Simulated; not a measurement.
# Structure of BaZn₂As₂

BaZn₂As₂ in the orthorhombic space group Pnma, with a = 9.878 Å, b = 4.211 Å and c = 10.778 Å. Cell and atoms were relaxed with PBEsol.

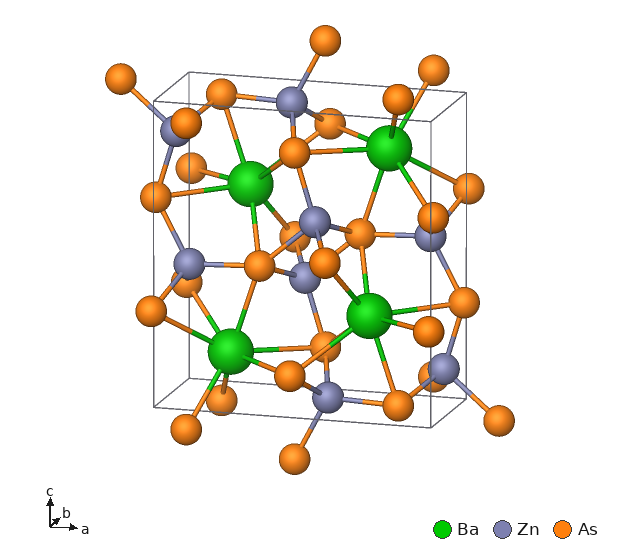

Thin lines mark the conventional cell. Atoms beyond the cell are drawn where they complete the neighbours of those inside.

Each Ba has seven As neighbours, three at 3.25–3.26 Å and four at 3.46–3.52 Å. Of the 8 Zn atoms in the cell, 4 have four As neighbours, 2.50–2.55 Å away, at the corners of a tetrahedron. The other 4 have four As neighbours, 2.48–2.59 Å away. Taken together, the bonds run through the whole crystal in three dimensions.

The conventional cell holds 4 formula units in 448.3 Å³, which makes a density of 6.19 g/cm³. The run says nothing on whether this crystal structure is the stable one.

Cost of the run (cell relaxation, PBEsol, BaZn2As2, 20 atoms, k-mesh 4×9×4, cutoff 420 eV): 5.1 min of wall time on 4 threads of Arm Neoverse V2, shared host.
